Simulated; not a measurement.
# The substitutional impurity Fe_Al in Al2O3 (R-3c) at charge 0

Aim: the structure, spin and electronic states of Fe_Al in Al2O3 (R-3c) with charge 0. The model is a cell of 80 host atoms with 1 Al taken out and 1 Fe put in.

Program: an electronic-structure code. Level of theory: plane-wave PAW DFT, PBEsol; relaxation and single points of a defect supercell. Results are calculated unless marked as measured.

**1. The starting structure**

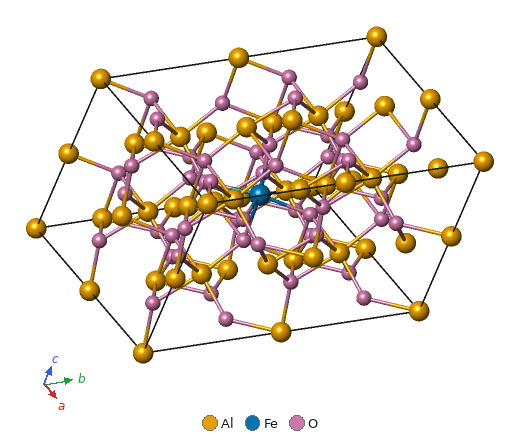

Start, viewed slightly off an axis; aluminium orange, iron blue, oxygen pink. Bonds to atoms that aren't drawn are left out. Some periodic images of atoms are drawn too.

The cell holds 80 atoms: 31 Al, 1 Fe and 48 O. Its edges and angles: a = 10.278 Å, b = 10.278 Å, c = 10.278 Å, α = 55.3°, β = 55.3°, γ = 55.3°. It derives from Al2O3 (space group R-3c). Nearest the centre at fractional (0.426, 0.426, 0.426): Fe2 at 0.00 Å, O49 at 1.86 Å, O20 at 1.86 Å, O26 at 1.86 Å, O47 at 1.97 Å, O25 at 1.97 Å, O18 at 1.97 Å, Al1 at 2.66 Å.

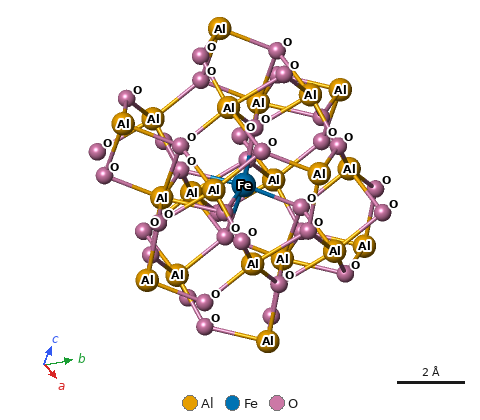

The atoms within 5 Å of the centre.

Screening for the image-charge correction: ε∞ = (3.29, 3.29, 3.26), ε0 = (9.66, 9.66, 11.75), from a response run on this crystal (DFPT, PBEsol) at that run's own cell.

The cell's shortest repeat is 9.5 Å.

The total moment is held at 3 μB.

**2. Relaxing the atoms, PBEsol**

Random displacements of about 0.05 Å break the site symmetry at the start, so that the relaxation can reach a distorted minimum if there is one. Forces are taken at one point at (¼, ¼, ¼). The moment is locked at 3 μB to get this spin state; other moments, where tried, are runs of their own.

Input file q0_M3.relax/input.yaml:

```yaml
crystal:
  lattice:
    - [4.77330533, 2.75586912, 8.67524507]
    - [-4.77330533, 2.75586912, 8.67524507]
    - [0.0, -5.51173823, 8.67524507]
  atoms:
    - { symbol: Al, position: [0.3239766, 0.3239766, 0.3239766] }
    - { symbol: Fe, position: [0.4260234, 0.4260234, 0.4260234], spin: 3.0 }
    - { symbol: Al, position: [0.0739766, 0.0739766, 0.0739766] }
    - { symbol: Al, position: [0.1760234, 0.1760234, 0.1760234] }
    - { symbol: O, position: [0.22208415, 0.02791585, 0.375] }
    - { symbol: O, position: [0.47208415, 0.125, 0.27791585] }
    - { symbol: O, position: [0.02791585, 0.375, 0.22208415] }
    - { symbol: O, position: [0.375, 0.22208415, 0.02791585] }
    - { symbol: O, position: [0.125, 0.27791585, 0.47208415] }
    - { symbol: O, position: [0.27791585, 0.47208415, 0.125] }
    - { symbol: Al, position: [0.3239766, 0.3239766, 0.8239766] }
    - { symbol: Al, position: [0.4260234, 0.4260234, 0.9260234] }
    - { symbol: Al, position: [0.0739766, 0.0739766, 0.5739766] }
    - { symbol: Al, position: [0.1760234, 0.1760234, 0.6760234] }
    - { symbol: O, position: [0.22208415, 0.02791585, 0.875] }
    - { symbol: O, position: [0.47208415, 0.125, 0.77791585] }
    - { symbol: O, position: [0.02791585, 0.375, 0.72208415] }
    - { symbol: O, position: [0.375, 0.22208415, 0.52791585] }
    - { symbol: O, position: [0.125, 0.27791585, 0.97208415] }
    - { symbol: O, position: [0.27791585, 0.47208415, 0.625] }
    - { symbol: Al, position: [0.3239766, 0.8239766, 0.3239766] }
    - { symbol: Al, position: [0.4260234, 0.9260234, 0.4260234] }
    - { symbol: Al, position: [0.0739766, 0.5739766, 0.0739766] }
    - { symbol: Al, position: [0.1760234, 0.6760234, 0.1760234] }
    - { symbol: O, position: [0.22208415, 0.52791585, 0.375] }
    - { symbol: O, position: [0.47208415, 0.625, 0.27791585] }
    - { symbol: O, position: [0.02791585, 0.875, 0.22208415] }
    - { symbol: O, position: [0.375, 0.72208415, 0.02791585] }
    - { symbol: O, position: [0.125, 0.77791585, 0.47208415] }
    - { symbol: O, position: [0.27791585, 0.97208415, 0.125] }
    - { symbol: Al, position: [0.3239766, 0.8239766, 0.8239766] }
    - { symbol: Al, position: [0.4260234, 0.9260234, 0.9260234] }
    - { symbol: Al, position: [0.0739766, 0.5739766, 0.5739766] }
    - { symbol: Al, position: [0.1760234, 0.6760234, 0.6760234] }
    - { symbol: O, position: [0.22208415, 0.52791585, 0.875] }
    - { symbol: O, position: [0.47208415, 0.625, 0.77791585] }
    - { symbol: O, position: [0.02791585, 0.875, 0.72208415] }
    - { symbol: O, position: [0.375, 0.72208415, 0.52791585] }
    - { symbol: O, position: [0.125, 0.77791585, 0.97208415] }
    - { symbol: O, position: [0.27791585, 0.97208415, 0.625] }
    - { symbol: Al, position: [0.8239766, 0.3239766, 0.3239766] }
    - { symbol: Al, position: [0.9260234, 0.4260234, 0.4260234] }
    - { symbol: Al, position: [0.5739766, 0.0739766, 0.0739766] }
    - { symbol: Al, position: [0.6760234, 0.1760234, 0.1760234] }
    - { symbol: O, position: [0.72208415, 0.02791585, 0.375] }
    - { symbol: O, position: [0.97208415, 0.125, 0.27791585] }
    - { symbol: O, position: [0.52791585, 0.375, 0.22208415] }
    - { symbol: O, position: [0.875, 0.22208415, 0.02791585] }
    - { symbol: O, position: [0.625, 0.27791585, 0.47208415] }
    - { symbol: O, position: [0.77791585, 0.47208415, 0.125] }
    - { symbol: Al, position: [0.8239766, 0.3239766, 0.8239766] }
    - { symbol: Al, position: [0.9260234, 0.4260234, 0.9260234] }
    - { symbol: Al, position: [0.5739766, 0.0739766, 0.5739766] }
    - { symbol: Al, position: [0.6760234, 0.1760234, 0.6760234] }
    - { symbol: O, position: [0.72208415, 0.02791585, 0.875] }
    - { symbol: O, position: [0.97208415, 0.125, 0.77791585] }
    - { symbol: O, position: [0.52791585, 0.375, 0.72208415] }
    - { symbol: O, position: [0.875, 0.22208415, 0.52791585] }
    - { symbol: O, position: [0.625, 0.27791585, 0.97208415] }
    - { symbol: O, position: [0.77791585, 0.47208415, 0.625] }
    - { symbol: Al, position: [0.8239766, 0.8239766, 0.3239766] }
    - { symbol: Al, position: [0.9260234, 0.9260234, 0.4260234] }
    - { symbol: Al, position: [0.5739766, 0.5739766, 0.0739766] }
    - { symbol: Al, position: [0.6760234, 0.6760234, 0.1760234] }
    - { symbol: O, position: [0.72208415, 0.52791585, 0.375] }
    - { symbol: O, position: [0.97208415, 0.625, 0.27791585] }
    - { symbol: O, position: [0.52791585, 0.875, 0.22208415] }
    - { symbol: O, position: [0.875, 0.72208415, 0.02791585] }
    - { symbol: O, position: [0.625, 0.77791585, 0.47208415] }
    - { symbol: O, position: [0.77791585, 0.97208415, 0.125] }
    - { symbol: Al, position: [0.8239766, 0.8239766, 0.8239766] }
    - { symbol: Al, position: [0.9260234, 0.9260234, 0.9260234] }
    - { symbol: Al, position: [0.5739766, 0.5739766, 0.5739766] }
    - { symbol: Al, position: [0.6760234, 0.6760234, 0.6760234] }
    - { symbol: O, position: [0.72208415, 0.52791585, 0.875] }
    - { symbol: O, position: [0.97208415, 0.625, 0.77791585] }
    - { symbol: O, position: [0.52791585, 0.875, 0.72208415] }
    - { symbol: O, position: [0.875, 0.72208415, 0.52791585] }
    - { symbol: O, position: [0.625, 0.77791585, 0.97208415] }
    - { symbol: O, position: [0.77791585, 0.97208415, 0.625] }
  host:
    repeats: [2, 2, 2]
    atoms:
      - { symbol: Al, position: [0.6479532, 0.6479532, 0.6479532] }
      - { symbol: Al, position: [0.8520468, 0.8520468, 0.8520468] }
      # ... 8 more atoms of the perfect host
basis:
  ecutwfc: 420
  xc_grid: 2
hamiltonian:
  xc: pbesol
  pseudopotentials: { kind: paw, paw: { folder: soft_1 }, xc_functional: pbe }
kpoints:
  mp_grid: { grid: [1, 1, 1], shift: [0.25, 0.25, 0.25] }
magnetization:
  spin_polarized: true
  initial_magnetization: 3
  spin_locking: { lock_magnetization: hard }
scf:
  occupations: { method: fixed }
  max_iter: 80
output:
  forces: true
  charged_corrections:
    epsilon: [3.29, 3.29, 3.26]
    static_epsilon: [9.66, 9.66, 11.75]
    defect_position: [0.426023, 0.426023, 0.426023]
relax:
  f_tol: 0.02
  max_steps: 80
  random_displacement: { amplitude: 0.05, seed: 7251 }
checkpoint:
  write: "../q0_M3.relax.run"
  compress: false
  write_wavefunctions: true
  write_every: 100000
```

The run is started by

```bash
$ dft run input.yaml --threads 4 --pin off --max-ram 15073MiB --backend cpu --events-out ev --progress --plain --runs-dir out
```

Numbers of over 12 decimals in the logs are rounded to 6 here.

The program printed:

```text
[... repeated set-up lines and file paths are left out, and long positions are rounded to six places ...]
Engine: dft, aarch64-unknown-linux-gnu
Pseudopotentials: kind: paw
Pseudopotential: Al, paw, valence charge 3, recommended cutoff 420 eV (normal), soft_1/Al.paw
Pseudopotential: Fe, paw, valence charge 16, recommended cutoff 420 eV (normal), soft_1/Fe.paw
Pseudopotential: O, paw, valence charge 6, recommended cutoff 420 eV (normal), soft_1/O.paw
Functional definition: PBEsol
  exchange = pbesol_x
  correlation = pbesol_c
Crystal: 80 atoms, lattice volume = 684.717 Å³
Basis set: ecut = 420 eV, 13355 PW (Γ), exchange–correlation on 144×144×144 points (8 copies of the dense FFT grid, shifted against one another)
Bands: 280, of which v1, the nominal top of the filled ones, is band 199 counted from 1 (198 counted from 0)
Symmetry: 1 space group operations
k-points: 1
Non-local potential: Al, projectors of the file, l = 0: 2, l = 1: 2, l = 2: 1
Non-local potential: Fe, projectors of the file, l = 0: 3, l = 1: 2, l = 2: 3, l = 3: 1
Non-local potential: O, projectors of the file, l = 0: 2, l = 1: 2, l = 2: 1
PAW form: soft (Blöchl's): semilocal exchange-correlation on the pseudo side does not see the compensation charge
PAW frozen core: Al, regenerated for the run's functional, and the local potential with it (the file was generated under x = pbe(κ = 0.804, μ = 0.219515), c = pbe(β = 0.066725))
PAW frozen core: Fe, regenerated for the run's functional, and the local potential with it (the file was generated under x = pbe(κ = 0.804, μ = 0.219515), c = pbe(β = 0.066725))
PAW frozen core: O, regenerated for the run's functional, and the local potential with it (the file was generated under x = pbe(κ = 0.804, μ = 0.219515), c = pbe(β = 0.066725))
PAW one-centre angular grid: Al, 110 points (default); XC on 64 Gauss nodes
PAW one-centre angular grid: Fe, 590 points (default); XC on 64 Gauss nodes
PAW one-centre angular grid: O, 110 points (default); XC on 64 Gauss nodes
Initial density: superposition of atomic densities (chi_scale 0.1, normalization cell, long waves kept (reshape's long-wave potential 0.46 eV rms))
Starting moments: Σ|m| = 3 μB on 1 of 80 sites
Initial wavefunctions: pseudopotential atomic-orbital guess
Functional: x = pbesol(κ = 0.804, μ = 0.123457), c = pbesol(β = 0.046)
SCF iter   1: F=—  HF=-47794.056848 eV  |F-HF|=—  |Δ(HF+E_count)|=         —  Δρ=1.34e-1 (↑6.84e-2 ↓1.34e-1)  dr2=3.61e2  dr2_m=1.15e1  M=3.000 μB ∫|m|=3.061 μB  β_m=0.30  ethr=3.10e-3  ⟨swp⟩=4.5  Hψ=1681  notcnv=0  defer=156
preconditioner: auto → Resta (q_TF=auto, 2.491 Å⁻¹)  ε∞=3.4  [insulator: Δε(μ)=0.042 eV  Ē_g=17.902 eV  n_scr=174 (ndim 8)  ℏωp=28.0 eV  f_vac=0.000  ε∞_Penn≈3.4]
spin=Collinear: Resta preconditioning applied to the charge; magnetization (m = ρ↑ − ρ↓) channel mixes plain (no charge-response kernel on spin).
SCF iter   2: F=—  HF=-47770.125121 eV  |F-HF|=—  |Δ(HF+E_count)|=    2.39e1  Δρ=7.31e-2 (↑7.31e-2 ↓7.31e-2)  dr2=1.52e2  dr2_m=4.78e-1  M=3.000 μB ∫|m|=3.152 μB  β_m=0.26  ethr=3.10e-3  ⟨swp⟩=8.0  Hψ=1813  notcnv=0  defer=156
SCF iter   3: F=—  HF=-47751.934240 eV  |F-HF|=—  |Δ(HF+E_count)|=    1.82e1  Δρ=3.05e-2 (↑2.69e-2 ↓3.05e-2)  dr2=1.75e1  dr2_m=6.53e-1  M=3.000 μB ∫|m|=3.165 μB  β_m=0.38  ethr=3.10e-3  ⟨swp⟩=3.5  Hψ=989  notcnv=0  defer=159
SCF iter   4: F=—  HF=-47748.397287 eV  |F-HF|=—  |Δ(HF+E_count)|=    3.54e0  Δρ=2.18e-2 (↑2.12e-2 ↓2.18e-2)  dr2=4.89e0  dr2_m=6.07e-1  M=3.000 μB ∫|m|=3.094 μB  β_m=0.39  ethr=3.10e-3  ⟨swp⟩=2.5  Hψ=978  notcnv=0  defer=158
SCF iter   5: F=—  HF=-47747.734185 eV  |F-HF|=—  |Δ(HF+E_count)|=   6.63e-1  Δρ=1.27e-2 (↑1.27e-2 ↓1.27e-2)  dr2=1.54e0  dr2_m=2.29e-1  M=3.000 μB ∫|m|=3.114 μB  β_m=0.40  ethr=1.23e-3  ⟨swp⟩=2.0  Hψ=586  notcnv=0  defer=157
SCF iter   6: F=—  HF=-47747.599727 eV  |F-HF|=—  |Δ(HF+E_count)|=   1.34e-1  Δρ=1.06e-2 (↑1.06e-2 ↓9.01e-3)  dr2=6.86e-1  dr2_m=2.02e-1  M=3.000 μB ∫|m|=3.110 μB  β_m=0.45  ethr=3.89e-4  ⟨swp⟩=3.0  Hψ=420  notcnv=0  defer=159
SCF iter   7: F=—  HF=-47747.677003 eV  |F-HF|=—  |Δ(HF+E_count)|=   7.73e-2  Δρ=1.06e-2 (↑1.06e-2 ↓6.74e-3)  dr2=5.36e-1  dr2_m=1.50e-1  M=3.000 μB ∫|m|=3.106 μB  β_m=0.39  ethr=1.73e-4  ⟨swp⟩=2.0  Hψ=977  notcnv=0  defer=159
SCF iter   8: F=—  HF=-47747.640742 eV  |F-HF|=—  |Δ(HF+E_count)|=   3.63e-2  Δρ=7.04e-3 (↑7.04e-3 ↓4.09e-3)  dr2=2.41e-1  dr2_m=6.61e-2  M=3.000 μB ∫|m|=3.122 μB  β_m=0.46  ethr=1.35e-4  ⟨swp⟩=2.0  Hψ=409  notcnv=0  defer=158
SCF iter   9: F=—  HF=-47747.619491 eV  |F-HF|=—  |Δ(HF+E_count)|=   2.13e-2  Δρ=3.94e-3 (↑3.94e-3 ↓1.20e-3)  dr2=5.62e-2  dr2_m=2.37e-2  M=3.000 μB ∫|m|=3.141 μB  β_m=0.73  ethr=6.08e-5  ⟨swp⟩=2.0  Hψ=410  notcnv=0  defer=159
SCF iter  10: F=—  HF=-47747.623194 eV  |F-HF|=—  |Δ(HF+E_count)|=   3.70e-3  Δρ=2.48e-3 (↑1.94e-3 ↓2.48e-3)  dr2=9.87e-3  dr2_m=2.05e-2  M=3.000 μB ∫|m|=3.130 μB  β_m=0.87  ethr=1.41e-5  ⟨swp⟩=3.0  Hψ=811  notcnv=0  defer=159
SCF iter  11: F=—  HF=-47747.663044 eV  |F-HF|=—  |Δ(HF+E_count)|=   3.98e-2  Δρ=8.48e-3 (↑8.48e-3 ↓4.14e-3)  dr2=1.84e-1  dr2_m=1.59e-1  M=3.000 μB ∫|m|=3.125 μB  β_m=0.53  ethr=2.49e-6  ⟨swp⟩=3.0  Hψ=982  notcnv=0  defer=159  recentre
[...]
at 2 of the mixer's solves, the last at iteration 12, it left a direction of its history that read negative out of its fit and stepped the other way along it
SCF 1 converged in 23 iterations: F = -47747.712547 eV  dr2 = 7.45e-6
  greatest PAW one-centre occupation: 1.002 electrons in one spin orbital (limit 2), on the Fe atom at site 1 (counted from 0), in its partial waves of l = 1
relax step   1: F+E_penalty+E_count = -47747.71254741 eV  Δ(F+E_penalty+E_count) = +0.000e0 eV  max|allowed force component| = 1.732e0 eV/Å  Δτ_max = 0.0000 Å  (23 SCF iters, dr2 threshold 1.00e-5 eV, accepted)
[...]
relax step   2: F+E_penalty+E_count = -47748.80849402 eV  Δ(F+E_penalty+E_count) = -1.096e0 eV  max|allowed force component| = 1.070e0 eV/Å  Δτ_max = 0.0480 Å  (6 SCF iters, dr2 threshold 1.00e-4 eV, accepted)
relax step   3: F+E_penalty+E_count = -47748.73852793 eV  Δ(F+E_penalty+E_count) = +6.997e-2 eV  max|allowed force component| = 2.730e0 eV/Å  Δτ_max = 0.2000 Å  (15 SCF iters, dr2 threshold 7.16e-5 eV, rejected (line search))
relax step   4: F+E_penalty+E_count = -47749.54482444 eV  Δ(F+E_penalty+E_count) = -7.363e-1 eV  max|allowed force component| = 1.675e-1 eV/Å  Δτ_max = 0.0761 Å  (14 SCF iters, accepted)
relax step   5: F+E_penalty+E_count = -47749.54307781 eV  Δ(F+E_penalty+E_count) = +1.747e-3 eV  max|allowed force component| = 3.333e-1 eV/Å  Δτ_max = 0.0574 Å  (9 SCF iters, dr2 threshold 1.75e-6 eV, rejected (line search))
relax step   6: F+E_penalty+E_count = -47749.56214506 eV  Δ(F+E_penalty+E_count) = -1.732e-2 eV  max|allowed force component| = 4.988e-2 eV/Å  Δτ_max = 0.0276 Å  (10 SCF iters, accepted)
relax step   7: F+E_penalty+E_count = -47749.56284646 eV  Δ(F+E_penalty+E_count) = -7.014e-4 eV  max|allowed force component| = 2.209e-2 eV/Å  Δτ_max = 0.0021 Å  (6 SCF iters, accepted)
relax step   8: F+E_penalty+E_count = -47749.55879946 eV  Δ(F+E_penalty+E_count) = +4.047e-3 eV  max|allowed force component| = 1.412e-1 eV/Å  Δτ_max = 0.0154 Å  (9 SCF iters, rejected (line search))
[...]
relax step   9: F+E_penalty+E_count = -47749.56303351 eV  Δ(F+E_penalty+E_count) = -1.870e-4 eV  max|allowed force component| = 5.416e-3 eV/Å  Δτ_max = 0.0024 Å  (9 SCF iters, accepted)
NSCF: frozen V_eff on 1 k-points
the band table was solved once a step of the walk had ended and its energy, with any forces and stress, was formed, with the checks that follow a solve (2836 applications of the Hamiltonian). They found nothing against the state; [...]
SCF converged after 9 iterations
Stability checked in part: among states of this total moment the steps that led to this state did not find it unstable. No probe was made; neither looks for a lower state of another moment (fixed_total_moment; see scf.lower_state_search)
Magnetization: 3.0000 μB (200.0000 up, 197.0000 down)
Absolute magnetization: 3.1443 μB (∫|ρ↑−ρ↓|, with the PAW one-centre terms)
Spin contamination: 0.0291 ħ² per cell (⟨S²⟩ above its minimum at these occupations)
Per-site moments (μB) at R_I (Å): [(0.000172011, 0.765192), (2.385113, 0.783911), (4.1283931195926186e-5, 0.766762), [... 77 left out ...]
Free energy (F): -47749.563034 eV
Harris-Foulkes:  -47749.563034 eV  (|F-HF|=4.05e-9)
Internal energy: -47749.563034 eV  (E = F + TS)
E sigma→0 (E₀):  -47749.563034 eV
Fermi energy:    9.924878 (↑ 9.786467, ↓ 9.924878) eV
--- Per-component energies (eV) ---
  E_band       = 122.232490
  E_kinetic    = 9388.288786
  E_local      = -19549.726666  (includes V_loc(G=0)·N_el)
  E_nonlocal   = 3111.895188
  E_hartree    = 7617.164063
  E_xc         = -4748.541853
  E_vxc        = -5521.583785  (∫ρ·V_xc dr)
  E_paw        = -23070.636906  (= ΣΔE_a)
  E_vpaw       = -2541.003767  (= ΣTr[D̂ρ^β])
  E_aug_tail   = 0.036996  (compensation charges beyond the density's cutoff)
  E_ewald      = -20500.508974
  E_core_change = 2.466333  (= ΣΔE_core)
  E_smearing   = -0.000000  (= −TS)
  E_closure    = 0.000000  (closes the sum)
  Σ components = -47749.563034   (vs F -47749.563034, Δ=0.00e0)
--- Forces (eV/Å), atoms counted from 1 ---
  atom   1  Al    -0.00123009     0.00028733     0.00261304
  atom   2  Fe    -0.00541601     0.00208193     0.00421623
  [... 15 atoms left out ...]
  atom  18  O      0.00039736     0.00243518    -0.00096968
  [... 1 atom left out ...]
  atom  20  O     -0.00030768     0.00310172    -0.00413424
  [... 4 atoms left out ...]
  atom  25  O      0.00130976    -0.00167237     0.00231025
  atom  26  O      0.00025455    -0.00251354    -0.00273680
  [... 20 atoms left out ...]
  atom  47  O      0.00092646     0.00059264    -0.00025400
  [... 1 atom left out ...]
  atom  49  O     -0.00029638     0.00171991     0.00151161
  [... 3 atoms left out ...]
  atom  53  Al     0.00136979    -0.00406630    -0.00316566
  [... 9 atoms left out ...]
  atom  63  Al    -0.00005234    -0.00093150     0.00106132
  [... 17 atoms left out ...]
  max |Σ_I F_I| component: 2.58e-5 eV/Å
--- Band table (eV) ---
  k-point 0 ↑: bands = ["-79.2476", "-46.1127", "-45.1220", "-45.0265", [... 272 left out ...] "20.5792", "20.7724", "20.7997", "20.8127"]
  k-point 0 ↓: bands = ["-76.1880", "-42.6485", "-42.6068", "-42.0611", [... 272 left out ...] "20.6136", "20.7798", "20.8124", "20.8229"]
--- Relaxed structure (9 steps of the walk, 6 accepted, 0 SCFs on fresh bases) ---
  F+E_penalty+E_count = -47749.56303351 eV   max|allowed force component| = 5.416e-3 eV/Å
  atoms:
    - { symbol: Al, position: [0.322019, 0.325008, 0.323895] }
    - { symbol: Fe, position: [0.430429, 0.422657, 0.423581] }
    [... 15 atoms left out ...]
    - { symbol: O, position: [0.375588, 0.219356, 0.528571] }
    [... 1 atom left out ...]
    - { symbol: O, position: [0.275765, 0.472708, 0.626778] }
    [... 4 atoms left out ...]
    - { symbol: O, position: [0.211186, 0.528359, 0.374013] }
    - { symbol: O, position: [0.471446, 0.629027, 0.274041] }
    [... 20 atoms left out ...]
    - { symbol: O, position: [0.527958, 0.376447, 0.219262] }
    [... 1 atom left out ...]
    - { symbol: O, position: [0.637185, 0.266583, 0.473914] }
    [... 3 atoms left out ...]
    - { symbol: Al, position: [0.576267, 0.072222, 0.574438] }
    [... 9 atoms left out ...]
    - { symbol: Al, position: [0.574411, 0.574969, 0.073167] }
    [... 17 atoms left out ...]
```

Wall time 3.8 min (4 threads of Arm Neoverse V1, shared host); peak memory 2.4 GiB.

(Part 1 of 2 ends here.)

[Logs are printed without paths, hosts, clocks, repeated set-up lines and the standing remarks that a program may print on its own settings, such as how far it seeks lower states.]

[Hosts, paths, dates, database ids (printed as entryN), source tags and the programs' standing remarks are cut or masked in the printed files.]

[A defect's name tells the site on which it was built; relaxed atoms can leave that site.]

[For some hosts the program warned that the k-mesh of the response run may be too coarse for force constants and the static dielectric constant; such warnings are not shown here.]
